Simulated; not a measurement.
# C₂H₅BO₂: one molecule under many settings

How do the results and run time of C₂H₅BO₂ respond when the settings are drawn wide?

Program: an electronic-structure code, Gaussian basis. Level of theory: the settings change from run to run. These are calculated values, not measurements.

**1. The molecule**

An earlier PBE0-D4 in a triple-zeta def2 set relaxation fixed the geometry.

SMILES `B1COCO1`, 10 atoms, charge 0, spin multiplicity 1.

Atoms are counted from 1 here; the program's logs count them from 0.

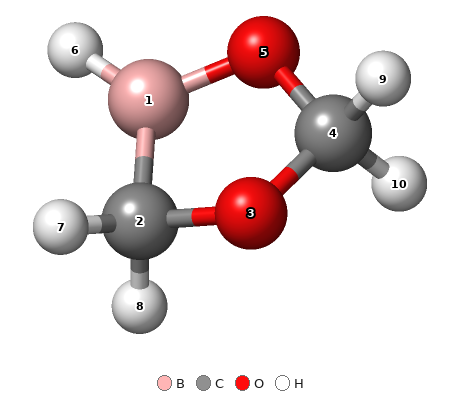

The geometry (boron pink, carbon grey, oxygen red, hydrogen white); atoms are numbered from 1 in the order of the file.

**2. B3LYP/def2-mTZVPP**

Set apart from the defaults: unrestricted orbitals, atoms shaken by 0.08 Å, the search for lower states set to light.

in.yaml

```yaml
crystal:
  periodic: [false, false, false]
  atoms:
    - {symbol: B, position_ang: [-1.072751, 0.222657, 0.476632]}
    - {symbol: C, position_ang: [-0.214081, -1.173101, 0.268984]}
    - {symbol: O, position_ang: [1.002086, -0.454493, -0.142214]}
    - {symbol: C, position_ang: [0.984871, 0.849932, -0.334303]}
    - {symbol: O, position_ang: [-0.299249, 1.353217, 0.236830]}
    - {symbol: H, position_ang: [-2.129017, 0.379243, 1.068793]}
    - {symbol: H, position_ang: [-0.046869, -1.898303, 0.967847]}
    - {symbol: H, position_ang: [-0.649123, -1.603699, -0.838219]}
    - {symbol: H, position_ang: [1.788470, 1.321080, 0.022516]}
    - {symbol: H, position_ang: [0.801951, 1.124926, -1.358913]}
basis:
  gaussian: {orbitals: def2-mTZVPP}
magnetization: {spin_polarized: true, initial_magnetization: 0}
hamiltonian: {xc: {name: B3LYP}}
scf: {lower_state_search: light}
output: {forces: true}
```

On the command line:

```sh
> dft run in.yaml --threads 2 --pin off --events-out ev --progress --plain --max-ram 4352MiB
```

Log:

```text
Functional definition: B3LYP
  name "B3LYP"
  cite "Stephens, Devlin, Chabalowski & Frisch, J. Phys. Chem. 98, 11623 (1994) doi:10.1021/j100096a001"
  cite "Becke, Phys. Rev. A 38, 3098 (1988) doi:10.1103/PhysRevA.38.3098"
  cite "Lee, Yang & Parr, Phys. Rev. B 37, 785 (1988) doi:10.1103/PhysRevB.37.785"
  cite "Vosko, Wilk & Nusair, Can. J. Phys. 58, 1200 (1980) doi:10.1139/p80-159"
  parameter a0 = 0.2
  parameter ax = 0.72
  parameter ac = 0.81
  exchange = (1 - a0 - ax)*slater_x + ax*b88_x + a0*exact_x
  correlation = (1 - ac)*vwn_rpa_c + ac*lyp_c
1134 factors; their error is unknown
mean field evaluation 1: about -6920.8732 eV, gradient 4.3e1 eV
mean field evaluation 2: about -6909.6702 eV, gradient 7.0e1 eV
mean field evaluation 4: about -6927.6125 eV, gradient 4.4e0 eV
mean field evaluation 8: about -6927.6774 eV, gradient 1.8e-1 eV
mean field evaluation 16: about -6927.6775 eV, gradient 1.5e-5 eV
mean field -6927.67753825 eV, -254.5874537823 hartree, gradient 1.5e-5 eV, S^2 0.000000; 0 other end points of the search recorded, 0 dependent functions left out
the calculation of the forces begins
reference -6927.67778231 eV, -254.5874627514 hartree; 19, 19 occupied and 111, 111 virtual orbitals, 1134 factors
Total energy: -6927.67778231 eV, -254.5874627514 hartree
Atom 0 at    -1.072751     0.222657     0.476632 Å, force     0.384527     0.475727     2.064964 eV/Å
Atom 1 at    -0.214081    -1.173101     0.268984 Å, force    -2.110710     4.813555    -6.500657 eV/Å
Atom 2 at     1.002086    -0.454493    -0.142214 Å, force     2.030968    -4.028532     1.071841 eV/Å
Atom 3 at     0.984871     0.849932    -0.334303 Å, force    -5.152548     0.205496    -1.951249 eV/Å
Atom 4 at    -0.299249     1.353217     0.236830 Å, force    -0.573608    -1.896708     0.424681 eV/Å
Atom 5 at    -2.129017     0.379243     1.068793 Å, force     0.370952    -0.131961    -0.804647 eV/Å
Atom 6 at    -0.046869    -1.898303     0.967847 Å, force     0.537740    -1.807277     1.760820 eV/Å
Atom 7 at    -0.649123    -1.603699    -0.838219 Å, force     0.887074     0.350951     3.054021 eV/Å
Atom 8 at     1.788470     1.321080     0.022516 Å, force     3.112054     1.946617     1.929151 eV/Å
Atom 9 at     0.801951     1.124926    -1.358913 Å, force     0.513550     0.072132    -1.048926 eV/Å
Dipole moment:     0.021414    -0.167673    -0.078269 e Å
```

It took 2.8 s on 2 threads of Intel Xeon Platinum 8488C, shared host.

Largest force 8.360 eV/Å, dipole 0.89 D, ⟨S²⟩ 0.000.

**3. RPBE/def2-SVP**

in.yaml

```yaml
crystal:
  periodic: [false, false, false]
  atoms:
    - {symbol: B, position_ang: [-1.068793, 0.155606, 0.498013]}
    - {symbol: C, position_ang: [-0.198385, -1.095677, 0.116125]}
    - {symbol: O, position_ang: [1.081921, -0.499998, -0.121320]}
    - {symbol: C, position_ang: [0.894215, 0.855162, -0.375969]}
    - {symbol: O, position_ang: [-0.340639, 1.255268, 0.210364]}
    - {symbol: H, position_ang: [-2.168935, 0.250290, 0.944456]}
    - {symbol: H, position_ang: [-0.088342, -1.852715, 0.896479]}
    - {symbol: H, position_ang: [-0.570042, -1.609552, -0.784887]}
    - {symbol: H, position_ang: [1.711260, 1.424409, 0.073221]}
    - {symbol: H, position_ang: [0.830940, 1.066007, -1.453382]}
basis:
  gaussian: {orbitals: def2-SVP}
hamiltonian: {xc: {name: RPBE}}
output: {forces: true}
```

The command is unchanged.

Log:

```text
Functional definition: RPBE
  name "RPBE"
  cite "Hammer, Hansen & Nørskov, Phys. Rev. B 59, 7413 (1999) doi:10.1103/PhysRevB.59.7413"
  cite "Perdew, Burke & Ernzerhof, Phys. Rev. Lett. 77, 3865 (1996) doi:10.1103/PhysRevLett.77.3865"
  parameter kappa = 0.804
  parameter beta = 0.06672455060314922
  exchange = rpbe_x(kappa = kappa, mu = beta*pi^2/3)
  correlation = pbe_c(beta = beta)
1046 factors; their error is unknown
mean field evaluation 1: about -6915.2493 eV, gradient 5.1e1 eV
mean field evaluation 2: about -6906.8147 eV, gradient 8.2e1 eV
mean field evaluation 4: about -6921.0388 eV, gradient 5.7e0 eV
mean field evaluation 8: about -6921.1071 eV, gradient 1.3e-1 eV
mean field evaluation 16: about -6921.0633 eV, gradient 9.1e-5 eV
mean field -6921.06328761 eV, -254.3443845544 hartree, gradient 6.2e-5 eV, S^2 0.000000; 0 other end points of the search recorded, 0 dependent functions left out
the calculation of the forces begins
reference -6921.06331878 eV, -254.3443856998 hartree; 19, 19 occupied and 76, 76 virtual orbitals, 1046 factors
Total energy: -6921.06331878 eV, -254.3443856998 hartree
Atom 0 at    -1.068793     0.155606     0.498013 Å, force    -0.218858    -0.271113     0.121670 eV/Å
Atom 1 at    -0.198385    -1.095677     0.116125 Å, force     0.017987     0.070374    -0.015359 eV/Å
Atom 2 at     1.081921    -0.499998    -0.121320 Å, force     0.691714    -0.324320     0.059820 eV/Å
Atom 3 at     0.894215     0.855162    -0.375969 Å, force     0.076592    -0.261902     0.029918 eV/Å
Atom 4 at    -0.340639     1.255268     0.210364 Å, force    -0.292463     0.913972     0.121987 eV/Å
Atom 5 at    -2.168935     0.250290     0.944456 Å, force    -0.501557     0.060224     0.195336 eV/Å
Atom 6 at    -0.088342    -1.852715     0.896479 Å, force     0.002156    -0.476887     0.432151 eV/Å
Atom 7 at    -0.570042    -1.609552    -0.784887 Å, force    -0.285223    -0.341549    -0.482719 eV/Å
Atom 8 at     1.711260     1.424409     0.073221 Å, force     0.527157     0.398104     0.208235 eV/Å
Atom 9 at     0.830940     1.066007    -1.453382 Å, force    -0.017506     0.233097    -0.671039 eV/Å
Dipole moment:    -0.014033    -0.046735    -0.094911 e Å
```

Wall time 1.1 s (2 threads of Intel Xeon Platinum 8488C, shared host).

Largest force 0.967 eV/Å, dipole 0.51 D.

**4. r2SCAN50/def2-TZVP**

This run has atoms shaken by 0.03 Å, D3(BJ) with three-body dispersion.

in.yaml

```yaml
crystal:
  periodic: [false, false, false]
  atoms:
    - {symbol: B, position_ang: [-1.119166, 0.127953, 0.489177]}
    - {symbol: C, position_ang: [-0.191761, -1.109800, 0.169685]}
    - {symbol: O, position_ang: [1.125490, -0.491823, -0.146142]}
    - {symbol: C, position_ang: [0.929686, 0.815477, -0.414410]}
    - {symbol: O, position_ang: [-0.337680, 1.255573, 0.197904]}
    - {symbol: H, position_ang: [-2.152073, 0.254815, 0.917015]}
    - {symbol: H, position_ang: [-0.100873, -1.864775, 0.902386]}
    - {symbol: H, position_ang: [-0.609724, -1.613610, -0.772447]}
    - {symbol: H, position_ang: [1.683942, 1.447034, 0.066636]}
    - {symbol: H, position_ang: [0.785389, 1.076276, -1.449864]}
basis:
  gaussian: {orbitals: def2-TZVP}
hamiltonian: {xc: {name: r2SCAN50}, dispersion: d3bjatm}
output: {forces: true}
```

Same command.

Log:

```text
Functional definition: r2SCAN50
  name "r2SCAN50"
  cite "Bursch, Neugebauer, Ehlert & Grimme, J. Chem. Phys. 156, 134105 (2022) doi:10.1063/5.0086040"
  cite "Furness, Kaplan, Ning, Perdew & Sun, J. Phys. Chem. Lett. 11, 8208 (2020) doi:10.1021/acs.jpclett.0c02405"
  cite "Furness, Kaplan, Ning, Perdew & Sun, J. Phys. Chem. Lett. 11, 9248 (2020) doi:10.1021/acs.jpclett.0c03077"
  parent r2scan
  parameter a = 0.5
  parameter k0 = 0.174
  parameter k1 = 0.065
  parameter a1 = 4.9479
  exchange = (1 - a)*r2scan_x(k0 = k0, k1 = k1, a1 = a1) + a*exact_x
  correlation = r2scan_c
1225 factors; their error is unknown
mean field evaluation 1: about -6919.8972 eV, gradient 4.3e1 eV
mean field evaluation 2: about -6920.2057 eV, gradient 4.3e1 eV
mean field evaluation 4: about -6923.3158 eV, gradient 2.2e0 eV
mean field evaluation 8: about -6923.3279 eV, gradient 2.2e-2 eV
mean field evaluation 16: about -6923.3490 eV, gradient 5.5e-5 eV
mean field -6923.34895430 eV, -254.4283812560 hartree, gradient 7.5e-6 eV, S^2 0.000000; 0 other end points of the search recorded, 0 dependent functions left out
the calculation of the forces begins
reference -6923.34896145 eV, -254.4283815187 hartree; 19, 19 occupied and 166, 166 virtual orbitals, 1225 factors
Total energy: -6923.40481192 eV, -254.4304339859 hartree
Atom 0 at    -1.119166     0.127953     0.489177 Å, force     4.046015     1.770257    -0.871533 eV/Å
Atom 1 at    -0.191761    -1.109800     0.169685 Å, force    -0.054809     0.871162    -2.723798 eV/Å
Atom 2 at     1.125490    -0.491823    -0.146142 Å, force    -1.882193    -1.438205     0.712915 eV/Å
Atom 3 at     0.929686     0.815477    -0.414410 Å, force    -1.646135     1.841591     1.490183 eV/Å
Atom 4 at    -0.337680     1.255573     0.197904 Å, force    -0.493742    -2.394817    -0.087975 eV/Å
Atom 5 at    -2.152073     0.254815     0.917015 Å, force    -1.567949     0.007726     0.505179 eV/Å
Atom 6 at    -0.100873    -1.864775     0.902386 Å, force     0.462285    -0.542504     0.675665 eV/Å
Atom 7 at    -0.609724    -1.613610    -0.772447 Å, force     0.747225     0.582881     1.219481 eV/Å
Atom 8 at     1.683942     1.447034     0.066636 Å, force     0.026002    -0.428502    -0.430784 eV/Å
Atom 9 at     0.785389     1.076276    -1.449864 Å, force     0.363301    -0.269588    -0.489333 eV/Å
Dipole moment:    -0.140112    -0.178551    -0.070339 e Å
```

Wall time 4.2 s (2 threads of Intel Xeon Platinum 8488C, shared host).

Largest force 4.502 eV/Å, dipole 1.14 D.

**5. CAM-B3LYP/cc-pVTZ-DK**

This run has high accuracy.

in.yaml

```yaml
crystal:
  periodic: [false, false, false]
  atoms:
    - {symbol: B, position_ang: [-1.068793, 0.155606, 0.498013]}
    - {symbol: C, position_ang: [-0.198385, -1.095677, 0.116125]}
    - {symbol: O, position_ang: [1.081921, -0.499998, -0.121320]}
    - {symbol: C, position_ang: [0.894215, 0.855162, -0.375969]}
    - {symbol: O, position_ang: [-0.340639, 1.255268, 0.210364]}
    - {symbol: H, position_ang: [-2.168935, 0.250290, 0.944456]}
    - {symbol: H, position_ang: [-0.088342, -1.852715, 0.896479]}
    - {symbol: H, position_ang: [-0.570042, -1.609552, -0.784887]}
    - {symbol: H, position_ang: [1.711260, 1.424409, 0.073221]}
    - {symbol: H, position_ang: [0.830940, 1.066007, -1.453382]}
basis:
  gaussian: {orbitals: cc-pVTZ-DK}
hamiltonian: {xc: {name: CAM-B3LYP}}
accuracy: high
output: {forces: true}
```

Launched as before.

Log:

```text
Functional definition: CAM-B3LYP
  name "CAM-B3LYP"
  cite "Yanai, Tew & Handy, Chem. Phys. Lett. 393, 51 (2004) doi:10.1016/j.cplett.2004.06.011"
  cite "Iikura, Tsuneda, Yanai & Hirao, J. Chem. Phys. 115, 3540 (2001) doi:10.1063/1.1383587"
  cite "Becke, Phys. Rev. A 38, 3098 (1988) doi:10.1103/PhysRevA.38.3098"
  cite "Lee, Yang & Parr, Phys. Rev. B 37, 785 (1988) doi:10.1103/PhysRevB.37.785"
  cite "Vosko, Wilk & Nusair, Can. J. Phys. 58, 1200 (1980) doi:10.1139/p80-159"
  parameter alpha = 0.19
  parameter beta = 0.46
  parameter omega = 0.33/bohr
  parameter ac = 0.81
  # Exact exchange under (alpha + beta erf(omega r))/r, Becke's under what is left of 1/r.
  exchange = (1 - alpha - beta)*b88_x + beta*b88_x_sr(omega) + alpha*exact_x + beta*exact_x_lr(omega)
  correlation = (1 - ac)*vwn5_c + ac*lyp_c
4016 factors; integrals over basis functions are off by at most 3.1e-9 eV
488 factors; integrals over basis functions are off by at most 2.6e-9 eV
mean field evaluation 1: about -6925.3167 eV, gradient 5.1e1 eV
mean field evaluation 2: about -6924.4656 eV, gradient 5.8e1 eV
mean field evaluation 4: about -6929.7705 eV, gradient 2.5e0 eV
mean field evaluation 8: about -6929.9340 eV, gradient 2.6e-1 eV
mean field evaluation 16: about -6929.9342 eV, gradient 1.3e-4 eV
mean field -6929.93416949 eV, -254.6703834506 hartree, gradient 2.8e-8 eV, S^2 0.000000; 0 other end points of the search recorded, 0 dependent functions left out
the calculation of the forces begins
reference -6929.93418955 eV, -254.6703841878 hartree; 19, 19 occupied and 201, 201 virtual orbitals, 4016 factors
Total energy: -6929.93418955 eV, -254.6703841878 hartree
Relativity: scalar
Atom 0 at    -1.068793     0.155606     0.498013 Å, force    -0.103565     0.087372     0.047582 eV/Å
Atom 1 at    -0.198385    -1.095677     0.116125 Å, force    -0.172522    -0.200265     0.033974 eV/Å
Atom 2 at     1.081921    -0.499998    -0.121320 Å, force     0.074299    -0.008854    -0.011414 eV/Å
Atom 3 at     0.894215     0.855162    -0.375969 Å, force     0.266839     0.203953    -0.162289 eV/Å
Atom 4 at    -0.340639     1.255268     0.210364 Å, force    -0.149696    -0.110392     0.071017 eV/Å
Atom 5 at    -2.168935     0.250290     0.944456 Å, force     0.137911    -0.022499    -0.056272 eV/Å
Atom 6 at    -0.088342    -1.852715     0.896479 Å, force    -0.016886     0.078804    -0.077747 eV/Å
Atom 7 at    -0.570042    -1.609552    -0.784887 Å, force     0.044736     0.054106     0.089339 eV/Å
Atom 8 at     1.711260     1.424409     0.073221 Å, force    -0.091564    -0.055507    -0.054236 eV/Å
Atom 9 at     0.830940     1.066007    -1.453382 Å, force     0.010447    -0.026719     0.120046 eV/Å
Dipole moment:    -0.052776    -0.070205    -0.090983 e Å
```

It took 22 s on 2 threads of Intel Xeon Platinum 8488C, shared host; peak memory 1.6 GiB.

Largest force 0.373 eV/Å, dipole 0.61 D.

**6. HSE06/ANO-RCC-VTZP**

Options: a point charge of 0.50 e beside it, D4 dispersion, high accuracy.

in.yaml, as its differences from that of step 5:

```diff
@@ -14,5 +14,4 @@
 basis:
-  gaussian: {orbitals: cc-pVTZ-DK}
-hamiltonian: {xc: {name: CAM-B3LYP}}
+  gaussian: {orbitals: ANO-RCC-VTZP, point_charges: [{charge: 0.50, position_ang: [6.653, -0.280, -0.602]}]}
+hamiltonian: {xc: {name: HSE06}, dispersion: d4}
 accuracy: high
-output: {forces: true}
```

The command is unchanged.

Log:

```text
Functional definition: HSE06
  name "HSE06"
  cite "Heyd, Scuseria & Ernzerhof, J. Chem. Phys. 118, 8207 (2003) doi:10.1063/1.1564060"
  cite "Krukau, Vydrov, Izmaylov & Scuseria, J. Chem. Phys. 125, 224106 (2006) doi:10.1063/1.2404663"
  cite "Heyd & Scuseria, J. Chem. Phys. 120, 7274 (2004) doi:10.1063/1.1668634"
  cite "Ernzerhof & Perdew, J. Chem. Phys. 109, 3313 (1998) doi:10.1063/1.476928"
  cite "Perdew, Burke & Ernzerhof, Phys. Rev. Lett. 77, 3865 (1996) doi:10.1103/PhysRevLett.77.3865"
  parent pbe
  parameter a = 0.25
  parameter omega = 0.11/bohr
  # The whole range is PBE's own exchange, as in plane waves. The composition of these papers is wPBEh.
  exchange = pbe_x - a*pbe_x_sr(omega) + a*exact_x_sr(omega)
  correlation = pbe_c
4335 factors; integrals over basis functions are off by at most 3.2e-9 eV
134 factors; integrals over basis functions are off by at most 1.2e-9 eV
mean field evaluation 1: about -6919.2976 eV, gradient 5.3e1 eV
mean field evaluation 2: about -6914.2300 eV, gradient 7.4e1 eV
mean field evaluation 4: about -6924.8357 eV, gradient 4.0e0 eV
mean field evaluation 8: about -6925.0893 eV, gradient 5.0e-1 eV
mean field evaluation 16: about -6925.0897 eV, gradient 1.1e-4 eV
mean field -6925.08970397 eV, -254.4923526267 hartree, gradient 3.6e-8 eV, S^2 0.000000; 0 other end points of the search recorded, 0 dependent functions left out
reference -6925.08971142 eV, -254.4923529004 hartree; 19, 19 occupied and 201, 201 virtual orbitals, 4335 factors
Total energy: -6925.21910936 eV, -254.4971081868 hartree
Relativity: scalar
```

Wall time 76 s (2 threads of Intel Xeon Platinum 8488C, shared host); peak memory 1.7 GiB.

**7. wB97M-V/cc-pVTZ**

Options: atoms shaken by 0.08 Å, high accuracy.

in.yaml

```yaml
crystal:
  periodic: [false, false, false]
  atoms:
    - {symbol: B, position_ang: [-1.045321, 0.275366, 0.520692]}
    - {symbol: C, position_ang: [-0.110437, -1.064540, 0.073450]}
    - {symbol: O, position_ang: [1.168715, -0.466862, -0.067886]}
    - {symbol: C, position_ang: [0.957953, 0.786403, -0.396709]}
    - {symbol: O, position_ang: [-0.369503, 1.259006, 0.210617]}
    - {symbol: H, position_ang: [-2.143245, 0.333678, 1.028335]}
    - {symbol: H, position_ang: [-0.022040, -1.974858, 1.032969]}
    - {symbol: H, position_ang: [-0.627667, -1.643351, -0.715545]}
    - {symbol: H, position_ang: [1.715735, 1.590877, 0.074210]}
    - {symbol: H, position_ang: [0.734926, 0.987535, -1.397919]}
basis:
  gaussian: {orbitals: cc-pVTZ}
hamiltonian: {xc: {name: wB97M-V}}
accuracy: high
output: {forces: true}
```

The command is unchanged.

Log:

```text
Functional definition: wB97M-V
  name "wB97M-V"
  cite "Mardirossian & Head-Gordon, J. Chem. Phys. 144, 214110 (2016) doi:10.1063/1.4952647"
  cite "Becke, J. Chem. Phys. 107, 8554 (1997) doi:10.1063/1.475007"
  cite "Vydrov & Van Voorhis, J. Chem. Phys. 133, 244103 (2010) doi:10.1063/1.3521275"
  # Of w^i u^j: cxij and so on, Table III.
  parameter omega = 0.3/bohr
  parameter cx = 0.15
  parameter cx01 = 1.007
  parameter cx10 = 0.259
  parameter css00 = 0.443
  parameter css04 = -1.437
  parameter css10 = -4.535
  parameter css20 = -3.390
  parameter css43 = 4.278
  parameter cos00 = 1.000
  parameter cos10 = 1.358
  parameter cos20 = 2.924
  parameter cos21 = -8.812
  parameter cos60 = -1.390
  parameter cos61 = 9.142
  parameter b = 6.0
  parameter c = 0.01
  gx(w, u) = 1 - cx + cx01*u + cx10*w
  gss(w, u) = css00 + css04*u^4 + css10*w + css20*w^2 + css43*w^4*u^3
  gos(w, u) = cos00 + cos10*w + (cos20 + cos21*u)*w^2 + (cos60 + cos61*u)*w^6
  exchange = spin_sum(e_x_unif_sr(omega)*gx(b97_w, b97_u_x)) + cx*exact_x_sr(omega) + exact_x_lr(omega)
  correlation = spin_sum(e_c_pw_mod_same_spin*gss(b97_w, b97_u_same))
      + integral(e_c_pw_mod_opposite_spin*gos(b97_w_opposite, b97_u_opposite)) + vv10(b, c)
4007 factors; integrals over basis functions are off by at most 3.3e-9 eV
428 factors; integrals over basis functions are off by at most 1.8e-9 eV
mean field evaluation 1: about -6920.6388 eV, gradient 4.7e1 eV
mean field evaluation 2: about -6920.8674 eV, gradient 4.9e1 eV
mean field evaluation 4: about -6924.5233 eV, gradient 2.4e0 eV
mean field evaluation 8: about -6924.6643 eV, gradient 1.6e-1 eV
mean field evaluation 16: about -6924.6644 eV, gradient 1.3e-4 eV
mean field -6924.66440543 eV, -254.4767231933 hartree, gradient 3.6e-8 eV, S^2 0.000000; 0 other end points of the search recorded, 0 dependent functions left out
the calculation of the forces begins
reference -6924.66441051 eV, -254.4767233801 hartree; 19, 19 occupied and 201, 201 virtual orbitals, 4007 factors
Total energy: -6924.66441051 eV, -254.4767233801 hartree
Atom 0 at    -1.045321     0.275366     0.520692 Å, force    -2.642468    -6.351843     1.322782 eV/Å
Atom 1 at    -0.110437    -1.064540     0.073450 Å, force    -2.290750    -2.615467     4.570199 eV/Å
Atom 2 at     1.168715    -0.466862    -0.067886 Å, force     0.042355    -1.882399     0.004592 eV/Å
Atom 3 at     0.957953     0.786403    -0.396709 Å, force     0.419277     5.007130     2.230745 eV/Å
Atom 4 at    -0.369503     1.259006     0.210617 Å, force     4.113137     4.805293    -1.441591 eV/Å
Atom 5 at    -2.143245     0.333678     1.028335 Å, force     0.430358    -0.127898    -0.284482 eV/Å
Atom 6 at    -0.022040    -1.974858     1.032969 Å, force    -0.159623     2.846400    -2.842946 eV/Å
Atom 7 at    -0.627667    -1.643351    -0.715545 Å, force     1.122394     0.386766    -0.428713 eV/Å
Atom 8 at     1.715735     1.590877     0.074210 Å, force    -1.272474    -2.216761    -1.251653 eV/Å
Atom 9 at     0.734926     0.987535    -1.397919 Å, force     0.237793     0.148779    -1.878932 eV/Å
Dipole moment:     0.058419    -0.006449    -0.192433 e Å
```

Run time: 49 s. Hardware: 2 threads of Intel Xeon Platinum 8488C, shared host; peak memory 1.8 GiB.

Largest force 7.006 eV/Å, dipole 0.97 D.

(Part 1 of 2 ends here.)
